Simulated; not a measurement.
# C₂H₉N₂Nb: one molecule under many settings

Aim: run C₂H₉N₂Nb under a spread of inputs, and see what each costs and gives.

Program: an electronic-structure code, Gaussian basis. Level of theory: the settings change from run to run. These are calculated values, not measurements.

## 1. The geometry

The geometry comes from an earlier relaxation with PBE0-D4 in a triple-zeta def2 set; it is a stationary point, not always the lowest conformer. Nb takes a core potential in def2 sets; no spin-orbit term is included.

SMILES `[CH3][Nb]([CH3])(=[NH])[NH2]`, 14 atoms, charge 0, spin multiplicity 1.

Atoms are counted from 1 here; the program's logs count them from 0.

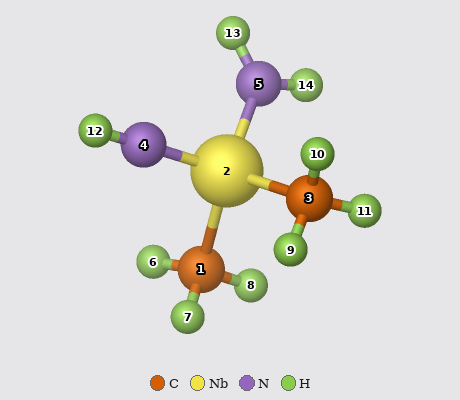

The structure; carbon orange, niobium yellow, nitrogen purple, hydrogen green; atoms are numbered from 1 in the order of the file.

Geometry (Å):

```xyz
14

C    -1.9939    0.1003   -0.2402
Nb    0.1532    0.2886   -0.0038
C     0.9664   -1.4428    1.0171
N     0.4434    1.6738    1.0131
N     1.0594    0.6295   -1.7194
H    -2.4846    1.0094   -0.5960
H    -2.4344   -0.1541    0.7323
H    -2.2276   -0.7127   -0.9405
H     0.3780   -1.6236    1.9258
H     2.0112   -1.3337    1.3178
H     0.8839   -2.3324    0.3783
H     0.6012    2.4673    1.6149
H     1.5961    1.4390   -1.9897
H     1.0349   -0.0379   -2.4808
```

## 2. BHLYP/cc-pVTZ-DK

Options: high accuracy.

File in.yaml:

```yaml
crystal:
  periodic: [false, false, false]
  atoms:
    - {symbol: C, position_ang: [-1.993858, 0.100346, -0.240209]}
    - {symbol: Nb, position_ang: [0.153250, 0.288590, -0.003835]}
    - {symbol: C, position_ang: [0.966385, -1.442832, 1.017088]}
    - {symbol: N, position_ang: [0.443377, 1.673820, 1.013087]}
    - {symbol: N, position_ang: [1.059386, 0.629489, -1.719428]}
    - {symbol: H, position_ang: [-2.484640, 1.009449, -0.596041]}
    - {symbol: H, position_ang: [-2.434351, -0.154117, 0.732283]}
    - {symbol: H, position_ang: [-2.227596, -0.712707, -0.940518]}
    - {symbol: H, position_ang: [0.377988, -1.623600, 1.925798]}
    - {symbol: H, position_ang: [2.011160, -1.333743, 1.317834]}
    - {symbol: H, position_ang: [0.883873, -2.332377, 0.378340]}
    - {symbol: H, position_ang: [0.601165, 2.467274, 1.614872]}
    - {symbol: H, position_ang: [1.596135, 1.439033, -1.989703]}
    - {symbol: H, position_ang: [1.034925, -0.037927, -2.480769]}
basis:
  gaussian: {orbitals: cc-pVTZ-DK}
hamiltonian: {xc: {name: BHLYP}}
accuracy: high
output: {forces: true}
```

Started as:

```
dft run in.yaml --threads 4 --pin off --events-out ev --progress --plain --max-ram 11315MiB
```

The log of the run, shortened:

```text
Functional definition: BHLYP
  name "BHLYP"
  cite "Becke, J. Chem. Phys. 98, 1372 (1993) doi:10.1063/1.464304"
  cite "Becke, Phys. Rev. A 38, 3098 (1988) doi:10.1103/PhysRevA.38.3098"
  cite "Lee, Yang & Parr, Phys. Rev. B 37, 785 (1988) doi:10.1103/PhysRevB.37.785"
[...]
5808 factors; integrals over basis functions are off by at most 2.5e-8 eV
[...]
mean field -109135.14966576 eV, -4010.6427757555 hartree, gradient 4.2e-8 eV, S^2 0.000000; 0 other end points of the search recorded, 0 dependent functions left out
[...]
reference -109135.14970636 eV, -4010.6427772474 hartree; 38, 38 occupied and 285, 285 virtual orbitals, 5808 factors
Total energy: -109135.14970636 eV, -4010.6427772474 hartree
Relativity: scalar
Atom 0 at    -1.993858     0.100346    -0.240209 Å, force    -0.391655    -0.087171    -0.022132 eV/Å
Atom 1 at     0.153250     0.288590    -0.003835 Å, force     0.180371     0.557360     0.259076 eV/Å
Atom 2 at     0.966385    -1.442832     1.017088 Å, force     0.097437    -0.342762     0.186367 eV/Å
Atom 3 at     0.443377     1.673820     1.013087 Å, force    -0.018486    -0.006771     0.034684 eV/Å
Atom 4 at     1.059386     0.629489    -1.719428 Å, force     0.176027    -0.004430    -0.419329 eV/Å
Atom 5 at    -2.484640     1.009449    -0.596041 Å, force     0.142889    -0.259196     0.091764 eV/Å
Atom 6 at    -2.434351    -0.154117     0.732283 Å, force     0.107535     0.062583    -0.278693 eV/Å
Atom 7 at    -2.227596    -0.712707    -0.940518 Å, force     0.037090     0.218423     0.190235 eV/Å
Atom 8 at     0.377988    -1.623600     1.925798 Å, force     0.168592     0.031994    -0.252677 eV/Å
Atom 9 at     2.011160    -1.333743     1.317834 Å, force    -0.293244    -0.031941    -0.094922 eV/Å
Atom 10 at     0.883873    -2.332377     0.378340 Å, force     0.030560     0.221342     0.188227 eV/Å
Atom 11 at     0.601165     2.467274     1.614872 Å, force    -0.061141    -0.314322    -0.241307 eV/Å
Atom 12 at     1.596135     1.439033    -1.989703 Å, force    -0.202391    -0.315333     0.089344 eV/Å
Atom 13 at     1.034925    -0.037927    -2.480769 Å, force     0.026415     0.270224     0.269363 eV/Å
Dipole moment:     0.096139    -0.054550    -0.293383 e Å
```

Run time: 89 s. Hardware: 4 threads of Intel Xeon Platinum 8259CL at 2.50GHz, shared host; peak memory 3.8 GiB.

Largest force 0.641 eV/Å, dipole 1.51 D.

## 3. r2SCAN/def2-TZVP

Set apart from the defaults: relativity set to none.

Changes to in.yaml since step 2:

```diff
@@ -18,5 +18,4 @@
 basis:
-  gaussian: {orbitals: cc-pVTZ-DK}
-hamiltonian: {xc: {name: BHLYP}}
-accuracy: high
+  gaussian: {orbitals: def2-TZVP}
+hamiltonian: {xc: {name: r2SCAN}, pseudopotentials: {relativity: none}}
 output: {forces: true}
```

The command is unchanged.

The log of the run, shortened:

```text
Functional definition: r2SCAN
  name "r2SCAN"
  cite "Furness, Kaplan, Ning, Perdew & Sun, J. Phys. Chem. Lett. 11, 8208 (2020) doi:10.1021/acs.jpclett.0c02405"
  cite "Furness, Kaplan, Ning, Perdew & Sun, J. Phys. Chem. Lett. 11, 9248 (2020) doi:10.1021/acs.jpclett.0c03077"
  parent r2scan
[...]
1384 factors; their error is unknown
[...]
mean field -6753.09492148 eV, -248.1716609524 hartree, gradient 5.4e-5 eV, S^2 0.000000; 0 other end points of the search recorded, 0 dependent functions left out
[...]
reference -6753.09494776 eV, -248.1716619182 hartree; 24, 24 occupied and 194, 194 virtual orbitals, 1384 factors
Total energy: -6753.09494776 eV, -248.1716619182 hartree
Atom 0 at    -1.993858     0.100346    -0.240209 Å, force    -0.028358     0.003942    -0.011476 eV/Å
Atom 1 at     0.153250     0.288590    -0.003835 Å, force    -0.180484    -0.493009    -0.180393 eV/Å
[...]
Atom 4 at     1.059386     0.629489    -1.719428 Å, force     0.059646     0.042938    -0.087385 eV/Å
Atom 5 at    -2.484640     1.009449    -0.596041 Å, force    -0.016887     0.002958    -0.000410 eV/Å
Atom 6 at    -2.434351    -0.154117     0.732283 Å, force    -0.004005     0.002098     0.010680 eV/Å
Atom 7 at    -2.227596    -0.712707    -0.940518 Å, force    -0.003215    -0.009284    -0.010049 eV/Å
Atom 8 at     0.377988    -1.623600     1.925798 Å, force    -0.002988     0.001868     0.010836 eV/Å
Atom 9 at     2.011160    -1.333743     1.317834 Å, force     0.008815    -0.010458     0.010375 eV/Å
Atom 10 at     0.883873    -2.332377     0.378340 Å, force     0.000437    -0.011061    -0.008453 eV/Å
Atom 11 at     0.601165     2.467274     1.614872 Å, force     0.013314     0.062763     0.045949 eV/Å
Atom 12 at     1.596135     1.439033    -1.989703 Å, force     0.041575     0.050575    -0.036006 eV/Å
Atom 13 at     1.034925    -0.037927    -2.480769 Å, force    -0.000417    -0.043914    -0.052853 eV/Å
Dipole moment:     0.111742    -0.022087    -0.290288 e Å
```

Wall time 5.5 s (4 threads of Intel Xeon Platinum 8259CL at 2.50GHz, shared host); peak memory 0.32 GiB.

Largest force 0.555 eV/Å, dipole 1.50 D.

## 4. PBE0/def2-SVPD

Set apart from the defaults: charge +1, multiplicity 2, D4 dispersion.

Changes to in.yaml since step 3:

```diff
@@ -18,4 +18,6 @@
 basis:
-  gaussian: {orbitals: def2-TZVP}
-hamiltonian: {xc: {name: r2SCAN}, pseudopotentials: {relativity: none}}
+  gaussian: {orbitals: def2-SVPD}
+total_charge: 1
+magnetization: {spin_polarized: true, initial_magnetization: 1}
+hamiltonian: {xc: {name: PBE0}, dispersion: d4}
 output: {forces: true}
```

Same command.

The log of the run, shortened:

```text
Functional definition: PBE0
  name "PBE0"
  cite "Adamo & Barone, J. Chem. Phys. 110, 6158 (1999) doi:10.1063/1.478522"
  cite "Perdew, Burke & Ernzerhof, Phys. Rev. Lett. 77, 3865 (1996) doi:10.1103/PhysRevLett.77.3865"
  parent pbe
[...]
1586 factors; their error is unknown
[...]
mean field -6733.77060726 eV, -247.4615055032 hartree, gradient 2.7e-5 eV, S^2 0.789942; 6 other end points of the search recorded, 0 dependent functions left out
[...]
reference -6733.77065935 eV, -247.4615074173 hartree; 24, 23 occupied and 162, 163 virtual orbitals, 1586 factors
Total energy: -6733.99330074 eV, -247.4696893377 hartree
Atom 0 at    -1.993858     0.100346    -0.240209 Å, force    -0.290888    -0.223742    -0.231953 eV/Å
Atom 1 at     0.153250     0.288590    -0.003835 Å, force    -0.406601    -0.699439     0.098741 eV/Å
[...]
Atom 4 at     1.059386     0.629489    -1.719428 Å, force    -0.336429    -0.095040     0.676404 eV/Å
Atom 5 at    -2.484640     1.009449    -0.596041 Å, force     0.176939     0.446591    -0.130872 eV/Å
Atom 6 at    -2.434351    -0.154117     0.732283 Å, force     0.206460    -0.052924     0.401693 eV/Å
Atom 7 at    -2.227596    -0.712707    -0.940518 Å, force     0.181857    -0.196687    -0.182760 eV/Å
Atom 8 at     0.377988    -1.623600     1.925798 Å, force    -0.351086     0.236785     0.163571 eV/Å
Atom 9 at     2.011160    -1.333743     1.317834 Å, force     0.330396     0.367461    -0.064190 eV/Å
Atom 10 at     0.883873    -2.332377     0.378340 Å, force    -0.101858    -0.048014    -0.304121 eV/Å
Atom 11 at     0.601165     2.467274     1.614872 Å, force     0.089084     0.404043     0.286410 eV/Å
Atom 12 at     1.596135     1.439033    -1.989703 Å, force     0.262477     0.395361    -0.133163 eV/Å
Atom 13 at     1.034925    -0.037927    -2.480769 Å, force     0.009352    -0.257548    -0.338228 eV/Å
Dipole moment:     0.085561    -0.047059    -0.259387 e Å
```

Run time: 16 s. Hardware: 4 threads of Intel Xeon Platinum 8259CL at 2.50GHz, shared host; peak memory 0.64 GiB.

Largest force 0.815 eV/Å, ⟨S²⟩ 0.790.

## 5. B2PLYP/def2-SVP

This run has unrestricted orbitals, the search for lower states set to light.

Changes to in.yaml since step 4:

```diff
@@ -18,6 +18,6 @@
 basis:
-  gaussian: {orbitals: def2-SVPD}
-total_charge: 1
-magnetization: {spin_polarized: true, initial_magnetization: 1}
-hamiltonian: {xc: {name: PBE0}, dispersion: d4}
+  gaussian: {orbitals: def2-SVP}
+magnetization: {spin_polarized: true, initial_magnetization: 0}
+hamiltonian: {xc: {name: B2PLYP}}
+scf: {lower_state_search: light}
 output: {forces: true}
```

The command is unchanged.

The log of the run, shortened:

```text
Functional definition: B2PLYP
  name "B2PLYP"
  cite "Grimme, J. Chem. Phys. 124, 034108 (2006) doi:10.1063/1.2148954"
  cite "Becke, Phys. Rev. A 38, 3098 (1988) doi:10.1103/PhysRevA.38.3098"
  cite "Lee, Yang & Parr, Phys. Rev. B 37, 785 (1988) doi:10.1103/PhysRevB.37.785"
[...]
1376 factors; integrals over basis functions are off by at most 1.1e-3 eV
[...]
mean field -6730.43618763 eV, -247.3389678419 hartree, gradient 8.1e-6 eV, S^2 0.000000; 0 other end points of the search recorded, 0 dependent functions left out
4 core orbitals not correlated: weight in the atoms' cores, before any rotation towards them, 1.000 or more for the frozen orbitals, at most 0.000 for the correlated occupied ones
reference -6730.43641711 eV, -247.3389762752 hartree; 20, 20 occupied and 108, 108 virtual orbitals, 1376 factors
second order -33.69999729 eV of doubles, -0.00000000 eV of singles
[...]
Atom 4 at     1.059386     0.629489    -1.719428 Å, force    -0.052307     0.051041     0.186271 eV/Å
Atom 5 at    -2.484640     1.009449    -0.596041 Å, force    -0.152852     0.226831    -0.092433 eV/Å
Atom 6 at    -2.434351    -0.154117     0.732283 Å, force    -0.113790    -0.061456     0.227085 eV/Å
Atom 7 at    -2.227596    -0.712707    -0.940518 Å, force    -0.050196    -0.185545    -0.164539 eV/Å
Atom 8 at     0.377988    -1.623600     1.925798 Å, force    -0.134359    -0.050962     0.217588 eV/Å
Atom 9 at     2.011160    -1.333743     1.317834 Å, force     0.274554     0.004152     0.089947 eV/Å
Atom 10 at     0.883873    -2.332377     0.378340 Å, force    -0.017228    -0.202125    -0.151145 eV/Å
Atom 11 at     0.601165     2.467274     1.614872 Å, force     0.068856     0.327742     0.240334 eV/Å
Atom 12 at     1.596135     1.439033    -1.989703 Å, force     0.224800     0.301247    -0.159859 eV/Å
Atom 13 at     1.034925    -0.037927    -2.480769 Å, force    -0.010858    -0.237159    -0.265343 eV/Å
Dipole moment:     0.144263     0.054498    -0.272903 e Å
```

It took 14 s on 4 threads of Intel Xeon Platinum 8259CL at 2.50GHz, shared host; peak memory 0.87 GiB.

Largest force 0.925 eV/Å, dipole 1.51 D, ⟨S²⟩ 0.000.

(Continued in part 2 of 2.)
